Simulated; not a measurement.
# MoNH (septet): PBE, r2SCAN, PBE0, B3LYP, r2SCANh over vertical spin and charge gaps and displaced geometries, def2-SVP

Aim: run MoNH (septet) with these functionals over vertical spin and charge gaps and displaced geometries, and hold them against the top wave-function level at the same points.

Method: def2-SVP, all electrons in the functionals; program: unnamed code, Gaussian basis.

The runs, in order: PBE, r2SCAN, PBE0, B3LYP, r2SCANh, at charge 0, septet; charge 0, quintet; charge 0, nonet; charge 1, sextet; charge 1, octet; displaced geometry v1; displaced geometry v2 (not every functional at every point).

21 further runs of the same task are left out: 3 for a known fault of the program, 7 that didn't finish, 11 set aside as unsound or not needed. Runs told in other sessions of the task aren't counted.

### Step 1. The geometry

The geometry is a PBE0/def2-TZVP stationary point (not a proven minimum). No spin-orbit coupling is included. Elements past krypton take def2 core potentials.

3 atoms, charge 0, spin multiplicity 7.

Atoms are counted from 1 here; the program's logs count them from 0.

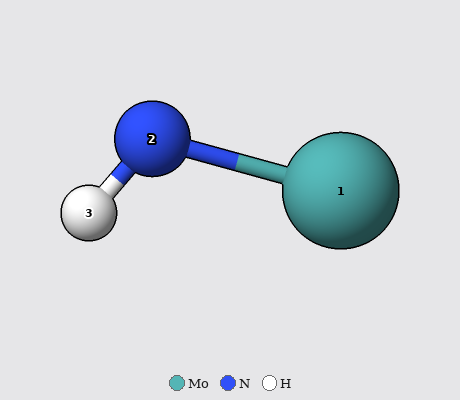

The geometry (molybdenum teal, nitrogen blue, hydrogen white); atoms are numbered from 1 in the order of the file.

No dispersion term is added. B3LYP takes the VWN-RPA correlation.

The geometry shown and the zero of energy belong to the point charge 0, septet. The yardstick, UCCSD(T), and other wave-function levels (R restricted, U unrestricted, valence and pair active spaces) come from earlier runs.

### Step 2. PBE, charge 0, septet

File in.yaml:

```yaml
crystal:
  periodic: [false, false, false]
  atoms:
    - {symbol: Mo, position_ang: [0.000000, 0.010781, 0.282315]}
    - {symbol: N, position_ang: [0.000000, -0.129244, -1.770393]}
    - {symbol: H, position_ang: [0.000000, 0.769802, -2.269895]}
basis:
  gaussian: {orbitals: def2-SVP}
magnetization: {spin_polarized: true, initial_magnetization: 6}
hamiltonian: {xc: {name: PBE}}
output: {orbitals: {seedname: orbitals}}
```

Launch:

```
> dft run in.yaml --threads 1 --pin off --events-out ev --progress --plain --max-ram 2393MiB
```

What it wrote (excerpt; [...] marks lines left out):

```text
Functional definition: PBE
  name "PBE"
  cite "Perdew, Burke & Ernzerhof, Phys. Rev. Lett. 77, 3865 (1996) doi:10.1103/PhysRevLett.77.3865"
  parent pbe
[...]
533 factors; their error is unknown
[...]
mean field -3354.80396983 eV, -123.2867719236 hartree, gradient 1.3e-5 eV, S^2 12.011578; 7 other end points of the search recorded, 0 dependent functions left out
reference -3354.80401346 eV, -123.2867735267 hartree; 14, 8 occupied and 36, 42 virtual orbitals, 533 factors
Total energy: -3354.80401346 eV, -123.2867735267 hartree
```

It took 7 s on 1 thread of Arm Neoverse V1, shared host.

From the report: ⟨S²⟩ of the determinant 12.012 (pure septet: 12.00).

### Step 3. PBE, charge 0, quintet

in.yaml, as its differences from that of step 2:

```diff
@@ -8,3 +8,3 @@
   gaussian: {orbitals: def2-SVP}
-magnetization: {spin_polarized: true, initial_magnetization: 6}
+magnetization: {spin_polarized: true, initial_magnetization: 4}
 hamiltonian: {xc: {name: PBE}}
```

The command is unchanged.

What it wrote (excerpt; [...] marks lines left out):

```text
Functional definition: PBE
  name "PBE"
  cite "Perdew, Burke & Ernzerhof, Phys. Rev. Lett. 77, 3865 (1996) doi:10.1103/PhysRevLett.77.3865"
  parent pbe
[...]
533 factors; their error is unknown
[...]
mean field -3356.18578786 eV, -123.3375527995 hartree, gradient 2.6e-5 eV, S^2 6.322775; 6 other end points of the search recorded, 0 dependent functions left out
reference -3356.18582955 eV, -123.3375543314 hartree; 13, 9 occupied and 37, 41 virtual orbitals, 533 factors
Total energy: -3356.18582955 eV, -123.3375543314 hartree
```

It took 9 s on 1 thread of Arm Neoverse V1, shared host.

From the report: ⟨S²⟩ of the determinant 6.323 (pure quintet: 6.00).

From charge 0, septet: -133.3 kJ/mol.

### Step 4. PBE, charge 0, nonet

in.yaml, as its differences from that of step 3:

```diff
@@ -8,3 +8,3 @@
   gaussian: {orbitals: def2-SVP}
-magnetization: {spin_polarized: true, initial_magnetization: 4}
+magnetization: {spin_polarized: true, initial_magnetization: 8}
 hamiltonian: {xc: {name: PBE}}
```

Launched as before.

What it wrote (excerpt; [...] marks lines left out):

```text
Functional definition: PBE
  name "PBE"
  cite "Perdew, Burke & Ernzerhof, Phys. Rev. Lett. 77, 3865 (1996) doi:10.1103/PhysRevLett.77.3865"
  parent pbe
[...]
533 factors; their error is unknown
[...]
mean field -3350.86380476 eV, -123.1419735280 hartree, gradient 1.0e-5 eV, S^2 20.003597; 5 other end points of the search recorded, 0 dependent functions left out
reference -3350.86385148 eV, -123.1419752448 hartree; 15, 7 occupied and 35, 43 virtual orbitals, 533 factors
Total energy: -3350.86385148 eV, -123.1419752448 hartree
```

Wall time 5.5 s (1 thread of Arm Neoverse V1, shared host).

From the report: ⟨S²⟩ of the determinant 20.004 (pure nonet: 20.00).

From charge 0, septet: +380.2 kJ/mol.

### Step 5. PBE, charge 1, sextet

in.yaml, as its differences from that of step 4:

```diff
@@ -8,3 +8,4 @@
   gaussian: {orbitals: def2-SVP}
-magnetization: {spin_polarized: true, initial_magnetization: 8}
+total_charge: 1
+magnetization: {spin_polarized: true, initial_magnetization: 5}
 hamiltonian: {xc: {name: PBE}}
```

Launched as before.

What it wrote (excerpt; [...] marks lines left out):

```text
Functional definition: PBE
  name "PBE"
  cite "Perdew, Burke & Ernzerhof, Phys. Rev. Lett. 77, 3865 (1996) doi:10.1103/PhysRevLett.77.3865"
  parent pbe
[...]
533 factors; their error is unknown
[...]
mean field -3347.16851457 eV, -123.0061741181 hartree, gradient 8.9e-6 eV, S^2 8.807669; 14 other end points of the search recorded, 0 dependent functions left out
reference -3347.16856316 eV, -123.0061759039 hartree; 13, 8 occupied and 37, 42 virtual orbitals, 533 factors
Total energy: -3347.16856316 eV, -123.0061759039 hartree
```

Wall time 14 s (1 thread of Arm Neoverse V1, shared host).

From the report: ⟨S²⟩ of the determinant 8.808 (pure sextet: 8.75).

From charge 0, septet: +736.7 kJ/mol.

### Step 6. PBE, charge 1, octet

in.yaml, as its differences from that of step 5:

```diff
@@ -9,3 +9,3 @@
 total_charge: 1
-magnetization: {spin_polarized: true, initial_magnetization: 5}
+magnetization: {spin_polarized: true, initial_magnetization: 7}
 hamiltonian: {xc: {name: PBE}}
```

Launched as before.

What it wrote (excerpt; [...] marks lines left out):

```text
Functional definition: PBE
  name "PBE"
  cite "Perdew, Burke & Ernzerhof, Phys. Rev. Lett. 77, 3865 (1996) doi:10.1103/PhysRevLett.77.3865"
  parent pbe
[...]
533 factors; their error is unknown
[...]
mean field -3345.49901949 eV, -122.9448213054 hartree, gradient 1.0e-5 eV, S^2 15.753913; 0 other end points of the search recorded, 0 dependent functions left out
reference -3345.49907277 eV, -122.9448232635 hartree; 14, 7 occupied and 36, 43 virtual orbitals, 533 factors
Total energy: -3345.49907277 eV, -122.9448232635 hartree
```

It took 1.5 s on 1 thread of Arm Neoverse V1, shared host.

From the report: ⟨S²⟩ of the determinant 15.754 (pure octet: 15.75).

From charge 0, septet: +897.8 kJ/mol.

### Step 7. PBE, displaced geometry v1

File in.yaml:

```yaml
crystal:
  periodic: [false, false, false]
  atoms:
    - {symbol: Mo, position_ang: [-0.000323, 0.012427, 0.284211]}
    - {symbol: N, position_ang: [-0.001156, -0.143741, -1.779650]}
    - {symbol: H, position_ang: [0.046808, 0.814615, -2.321765]}
basis:
  gaussian: {orbitals: def2-SVP}
magnetization: {spin_polarized: true, initial_magnetization: 6}
hamiltonian: {xc: {name: PBE}}
output: {orbitals: {seedname: orbitals}}
```

Same command.

What it wrote (excerpt; [...] marks lines left out):

```text
Functional definition: PBE
  name "PBE"
  cite "Perdew, Burke & Ernzerhof, Phys. Rev. Lett. 77, 3865 (1996) doi:10.1103/PhysRevLett.77.3865"
  parent pbe
[...]
533 factors; their error is unknown
[...]
mean field -3354.76189789 eV, -123.2852258081 hartree, gradient 2.0e-5 eV, S^2 12.012643; 7 other end points of the search recorded, 0 dependent functions left out
reference -3354.76194134 eV, -123.2852274048 hartree; 14, 8 occupied and 36, 42 virtual orbitals, 533 factors
Total energy: -3354.76194134 eV, -123.2852274048 hartree
```

Run time: 6.5 s. Hardware: 1 thread of Arm Neoverse V1, shared host.

From the report: ⟨S²⟩ of the determinant 12.013 (pure septet: 12.00).

From charge 0, septet: +4.1 kJ/mol.

### Step 8. PBE, displaced geometry v2

File in.yaml:

```yaml
crystal:
  periodic: [false, false, false]
  atoms:
    - {symbol: Mo, position_ang: [0.021615, 0.009943, 0.280820]}
    - {symbol: N, position_ang: [-0.143259, -0.121708, -1.760294]}
    - {symbol: H, position_ang: [-0.066639, 0.744914, -2.267976]}
basis:
  gaussian: {orbitals: def2-SVP}
magnetization: {spin_polarized: true, initial_magnetization: 6}
hamiltonian: {xc: {name: PBE}}
output: {orbitals: {seedname: orbitals}}
```

Same command.

What it wrote (excerpt; [...] marks lines left out):

```text
Functional definition: PBE
  name "PBE"
  cite "Perdew, Burke & Ernzerhof, Phys. Rev. Lett. 77, 3865 (1996) doi:10.1103/PhysRevLett.77.3865"
  parent pbe
[...]
533 factors; their error is unknown
[...]
mean field -3354.77829273 eV, -123.2858283075 hartree, gradient 1.2e-5 eV, S^2 12.011177; 7 other end points of the search recorded, 0 dependent functions left out
reference -3354.77833636 eV, -123.2858299108 hartree; 14, 8 occupied and 36, 42 virtual orbitals, 533 factors
Total energy: -3354.77833636 eV, -123.2858299108 hartree
```

Run time: 7 s. Hardware: 1 thread of Arm Neoverse V1, shared host.

From the report: ⟨S²⟩ of the determinant 12.011 (pure septet: 12.00).

From charge 0, septet: +2.5 kJ/mol.

### Step 9. r2SCAN, charge 0, septet

File in.yaml:

```yaml
crystal:
  periodic: [false, false, false]
  atoms:
    - {symbol: Mo, position_ang: [0.000000, 0.010781, 0.282315]}
    - {symbol: N, position_ang: [0.000000, -0.129244, -1.770393]}
    - {symbol: H, position_ang: [0.000000, 0.769802, -2.269895]}
basis:
  gaussian: {orbitals: def2-SVP}
magnetization: {spin_polarized: true, initial_magnetization: 6}
hamiltonian: {xc: {name: r2SCAN}}
output: {forces: true}
```

Launched as before.

What it wrote:

```text
Functional definition: r2SCAN
  name "r2SCAN"
  cite "Furness, Kaplan, Ning, Perdew & Sun, J. Phys. Chem. Lett. 11, 8208 (2020) doi:10.1021/acs.jpclett.0c02405"
  cite "Furness, Kaplan, Ning, Perdew & Sun, J. Phys. Chem. Lett. 11, 9248 (2020) doi:10.1021/acs.jpclett.0c03077"
  parent r2scan
  parameter k0 = 0.174
  parameter k1 = 0.065
  parameter a1 = 4.9479
  exchange = r2scan_x(k0 = k0, k1 = k1, a1 = a1)
  correlation = r2scan_c
533 factors; their error is unknown
mean field evaluation 1: about -3351.6027 eV, gradient 2.8e1 eV
mean field evaluation 2: about -3320.6521 eV, gradient 7.2e1 eV
mean field evaluation 4: about -3356.0723 eV, gradient 8.3e0 eV
mean field evaluation 8: about -3356.5206 eV, gradient 1.7e-1 eV
mean field evaluation 16: about -3356.4987 eV, gradient 1.6e-3 eV
mean field -3356.49874257 eV, -123.3490536730 hartree, gradient 8.2e-6 eV, S^2 12.022107; 1 other end points of the search recorded, 0 dependent functions left out
the calculation of the forces begins
reference -3356.49876897 eV, -123.3490546429 hartree; 14, 8 occupied and 36, 42 virtual orbitals, 533 factors
Total energy: -3356.49876897 eV, -123.3490546429 hartree
Atom 0 at     0.000000     0.010781     0.282315 Å, force     0.000000    -0.002219     0.018328 eV/Å
Atom 1 at     0.000000    -0.129244    -1.770393 Å, force    -0.000000    -0.314468     0.165539 eV/Å
Atom 2 at     0.000000     0.769802    -2.269895 Å, force    -0.000000     0.316687    -0.183867 eV/Å
Dipole moment:    -0.000000     0.213026     0.359367 e Å
```

Wall time 6 s (1 thread of Arm Neoverse V1, shared host).

From the report: ⟨S²⟩ of the determinant 12.022 (pure septet: 12.00).

### Step 10. r2SCAN, charge 0, quintet

in.yaml, as its differences from that of step 9:

```diff
@@ -8,4 +8,3 @@
   gaussian: {orbitals: def2-SVP}
-magnetization: {spin_polarized: true, initial_magnetization: 6}
+magnetization: {spin_polarized: true, initial_magnetization: 4}
 hamiltonian: {xc: {name: r2SCAN}}
-output: {forces: true}
```

Launched as before.

What it wrote (excerpt; [...] marks lines left out):

```text
Functional definition: r2SCAN
  name "r2SCAN"
  cite "Furness, Kaplan, Ning, Perdew & Sun, J. Phys. Chem. Lett. 11, 8208 (2020) doi:10.1021/acs.jpclett.0c02405"
  cite "Furness, Kaplan, Ning, Perdew & Sun, J. Phys. Chem. Lett. 11, 9248 (2020) doi:10.1021/acs.jpclett.0c03077"
  parent r2scan
[...]
533 factors; their error is unknown
[...]
mean field -3357.58208909 eV, -123.3888659233 hartree, gradient 6.0e-5 eV, S^2 6.589879; 12 other end points of the search recorded, 0 dependent functions left out
reference -3357.58211856 eV, -123.3888670060 hartree; 13, 9 occupied and 37, 41 virtual orbitals, 533 factors
Total energy: -3357.58211856 eV, -123.3888670060 hartree
```

Wall time 24 s (1 thread of Arm Neoverse V1, shared host).

From the report: ⟨S²⟩ of the determinant 6.590 (pure quintet: 6.00). The determinant of r2SCAN (⟨S²⟩ 6.59) is far from a pure spin state, so its energy mixes those of several spin states; that is harmless only where they are near-degenerate.

From charge 0, septet: -104.5 kJ/mol.

### Step 11. r2SCAN, charge 0, nonet

in.yaml, as its differences from that of step 10:

```diff
@@ -8,3 +8,3 @@
   gaussian: {orbitals: def2-SVP}
-magnetization: {spin_polarized: true, initial_magnetization: 4}
+magnetization: {spin_polarized: true, initial_magnetization: 8}
 hamiltonian: {xc: {name: r2SCAN}}
```

The command is unchanged.

What it wrote (excerpt; [...] marks lines left out):

```text
Functional definition: r2SCAN
  name "r2SCAN"
  cite "Furness, Kaplan, Ning, Perdew & Sun, J. Phys. Chem. Lett. 11, 8208 (2020) doi:10.1021/acs.jpclett.0c02405"
  cite "Furness, Kaplan, Ning, Perdew & Sun, J. Phys. Chem. Lett. 11, 9248 (2020) doi:10.1021/acs.jpclett.0c03077"
  parent r2scan
[...]
533 factors; their error is unknown
[...]
mean field -3352.87034384 eV, -123.2157124788 hartree, gradient 5.9e-5 eV, S^2 20.007206; 4 other end points of the search recorded, 0 dependent functions left out
reference -3352.87036658 eV, -123.2157133147 hartree; 15, 7 occupied and 35, 43 virtual orbitals, 533 factors
Total energy: -3352.87036658 eV, -123.2157133147 hartree
```

Wall time 12 s (1 thread of Arm Neoverse V1, shared host).

From the report: ⟨S²⟩ of the determinant 20.007 (pure nonet: 20.00).

From charge 0, septet: +350.1 kJ/mol.

### Step 12. r2SCAN, charge 1, sextet

in.yaml, as its differences from that of step 11:

```diff
@@ -8,3 +8,5 @@
   gaussian: {orbitals: def2-SVP}
-magnetization: {spin_polarized: true, initial_magnetization: 8}
+total_charge: 1
+magnetization: {spin_polarized: true, initial_magnetization: 5}
 hamiltonian: {xc: {name: r2SCAN}}
+output: {forces: true}
```

Launched as before.

What it wrote:

```text
Functional definition: r2SCAN
  name "r2SCAN"
  cite "Furness, Kaplan, Ning, Perdew & Sun, J. Phys. Chem. Lett. 11, 8208 (2020) doi:10.1021/acs.jpclett.0c02405"
  cite "Furness, Kaplan, Ning, Perdew & Sun, J. Phys. Chem. Lett. 11, 9248 (2020) doi:10.1021/acs.jpclett.0c03077"
  parent r2scan
  parameter k0 = 0.174
  parameter k1 = 0.065
  parameter a1 = 4.9479
  exchange = r2scan_x(k0 = k0, k1 = k1, a1 = a1)
  correlation = r2scan_c
533 factors; their error is unknown
mean field evaluation 1: about -3337.5920 eV, gradient 4.8e1 eV
mean field evaluation 2: about -3239.0363 eV, gradient 1.1e2 eV
mean field evaluation 4: about -3347.0991 eV, gradient 1.6e1 eV
mean field evaluation 8: about -3348.6899 eV, gradient 1.6e-1 eV
mean field evaluation 16: about -3348.6713 eV, gradient 2.5e-3 eV
mean field evaluation 32: about -3348.7224 eV, gradient 7.1e-2 eV
mean field evaluation 64: about -3348.4804 eV, gradient 1.0e-1 eV
mean field evaluation 96: about -3348.4808 eV, gradient 7.1e-7 eV
mean field evaluation 128: about -3348.0926 eV, gradient 3.2e0 eV
mean field -3348.72247132 eV, -123.0632809753 hartree, gradient 7.3e-7 eV, S^2 8.889325; 14 other end points of the search recorded, 0 dependent functions left out
the calculation of the forces begins
reference -3348.72249077 eV, -123.0632816900 hartree; 13, 8 occupied and 37, 42 virtual orbitals, 533 factors
Total energy: -3348.72249077 eV, -123.0632816900 hartree
Atom 0 at     0.000000     0.010781     0.282315 Å, force    -0.000000    -0.392993    -1.249004 eV/Å
Atom 1 at     0.000000    -0.129244    -1.770393 Å, force     0.000000     0.288036     2.010073 eV/Å
Atom 2 at     0.000000     0.769802    -2.269895 Å, force    -0.000000     0.104958    -0.761068 eV/Å
Dipole moment:    -0.104174     0.315042     0.373327 e Å
```

Wall time 31 s (1 thread of Arm Neoverse V1, shared host).

From the report: ⟨S²⟩ of the determinant 8.889 (pure sextet: 8.75).

From charge 0, septet: +750.3 kJ/mol.

### Step 13. r2SCAN, charge 1, octet

in.yaml, as its differences from that of step 12:

```diff
@@ -9,4 +9,3 @@
 total_charge: 1
-magnetization: {spin_polarized: true, initial_magnetization: 5}
+magnetization: {spin_polarized: true, initial_magnetization: 7}
 hamiltonian: {xc: {name: r2SCAN}}
-output: {forces: true}
```

Same command.

What it wrote (excerpt; [...] marks lines left out):

```text
Functional definition: r2SCAN
  name "r2SCAN"
  cite "Furness, Kaplan, Ning, Perdew & Sun, J. Phys. Chem. Lett. 11, 8208 (2020) doi:10.1021/acs.jpclett.0c02405"
  cite "Furness, Kaplan, Ning, Perdew & Sun, J. Phys. Chem. Lett. 11, 9248 (2020) doi:10.1021/acs.jpclett.0c03077"
  parent r2scan
[...]
533 factors; their error is unknown
[...]
mean field -3347.47552244 eV, -123.0174564493 hartree, gradient 6.1e-5 eV, S^2 15.757326; 0 other end points of the search recorded, 0 dependent functions left out
reference -3347.47554065 eV, -123.0174571184 hartree; 14, 7 occupied and 36, 43 virtual orbitals, 533 factors
Total energy: -3347.47554065 eV, -123.0174571184 hartree
```

Run time: 4 s. Hardware: 1 thread of Arm Neoverse V1, shared host.

From the report: ⟨S²⟩ of the determinant 15.757 (pure octet: 15.75).

From charge 0, septet: +870.6 kJ/mol.

### Step 14. r2SCAN, displaced geometry v1

File in.yaml:

```yaml
crystal:
  periodic: [false, false, false]
  atoms:
    - {symbol: Mo, position_ang: [-0.000323, 0.012427, 0.284211]}
    - {symbol: N, position_ang: [-0.001156, -0.143741, -1.779650]}
    - {symbol: H, position_ang: [0.046808, 0.814615, -2.321765]}
basis:
  gaussian: {orbitals: def2-SVP}
magnetization: {spin_polarized: true, initial_magnetization: 6}
hamiltonian: {xc: {name: r2SCAN}}
output: {forces: true}
```

Same command.

What it wrote:

```text
Functional definition: r2SCAN
  name "r2SCAN"
  cite "Furness, Kaplan, Ning, Perdew & Sun, J. Phys. Chem. Lett. 11, 8208 (2020) doi:10.1021/acs.jpclett.0c02405"
  cite "Furness, Kaplan, Ning, Perdew & Sun, J. Phys. Chem. Lett. 11, 9248 (2020) doi:10.1021/acs.jpclett.0c03077"
  parent r2scan
  parameter k0 = 0.174
  parameter k1 = 0.065
  parameter a1 = 4.9479
  exchange = r2scan_x(k0 = k0, k1 = k1, a1 = a1)
  correlation = r2scan_c
533 factors; their error is unknown
mean field evaluation 1: about -3351.6462 eV, gradient 2.8e1 eV
mean field evaluation 2: about -3323.3449 eV, gradient 7.0e1 eV
mean field evaluation 4: about -3356.0357 eV, gradient 8.0e0 eV
mean field evaluation 8: about -3356.4484 eV, gradient 7.7e-2 eV
mean field evaluation 16: about -3356.4286 eV, gradient 2.7e-4 eV
mean field -3356.42857066 eV, -123.3464749028 hartree, gradient 1.2e-5 eV, S^2 12.023916; 1 other end points of the search recorded, 0 dependent functions left out
the calculation of the forces begins
reference -3356.42859684 eV, -123.3464758649 hartree; 14, 8 occupied and 36, 42 virtual orbitals, 533 factors
Total energy: -3356.42859684 eV, -123.3464758649 hartree
Atom 0 at    -0.000323     0.012427     0.284211 Å, force     0.001592     0.020929    -0.179819 eV/Å
Atom 1 at    -0.001156    -0.143741    -1.779650 Å, force     0.086156     1.727522    -0.883605 eV/Å
Atom 2 at     0.046808     0.814615    -2.321765 Å, force    -0.087748    -1.748451     1.063424 eV/Å
Dipole moment:     0.009171     0.215123     0.369965 e Å
```

Wall time 5.5 s (1 thread of Arm Neoverse V1, shared host).

From the report: ⟨S²⟩ of the determinant 12.024 (pure septet: 12.00).

From charge 0, septet: +6.8 kJ/mol.

### Step 15. r2SCAN, displaced geometry v2

File in.yaml:

```yaml
crystal:
  periodic: [false, false, false]
  atoms:
    - {symbol: Mo, position_ang: [0.021615, 0.009943, 0.280820]}
    - {symbol: N, position_ang: [-0.143259, -0.121708, -1.760294]}
    - {symbol: H, position_ang: [-0.066639, 0.744914, -2.267976]}
basis:
  gaussian: {orbitals: def2-SVP}
magnetization: {spin_polarized: true, initial_magnetization: 6}
hamiltonian: {xc: {name: r2SCAN}}
```

Same command.

What it wrote (excerpt; [...] marks lines left out):

```text
Functional definition: r2SCAN
  name "r2SCAN"
  cite "Furness, Kaplan, Ning, Perdew & Sun, J. Phys. Chem. Lett. 11, 8208 (2020) doi:10.1021/acs.jpclett.0c02405"
  cite "Furness, Kaplan, Ning, Perdew & Sun, J. Phys. Chem. Lett. 11, 9248 (2020) doi:10.1021/acs.jpclett.0c03077"
  parent r2scan
[...]
533 factors; their error is unknown
[...]
mean field -3356.48122450 eV, -123.3484098955 hartree, gradient 7.4e-6 eV, S^2 12.021383; 1 other end points of the search recorded, 0 dependent functions left out
reference -3356.48125097 eV, -123.3484108685 hartree; 14, 8 occupied and 36, 42 virtual orbitals, 533 factors
Total energy: -3356.48125097 eV, -123.3484108685 hartree
```

Wall time 5.5 s (1 thread of Arm Neoverse V1, shared host).

From the report: ⟨S²⟩ of the determinant 12.021 (pure septet: 12.00).

From charge 0, septet: +1.7 kJ/mol.

(Part 1 of 3 ends here.)
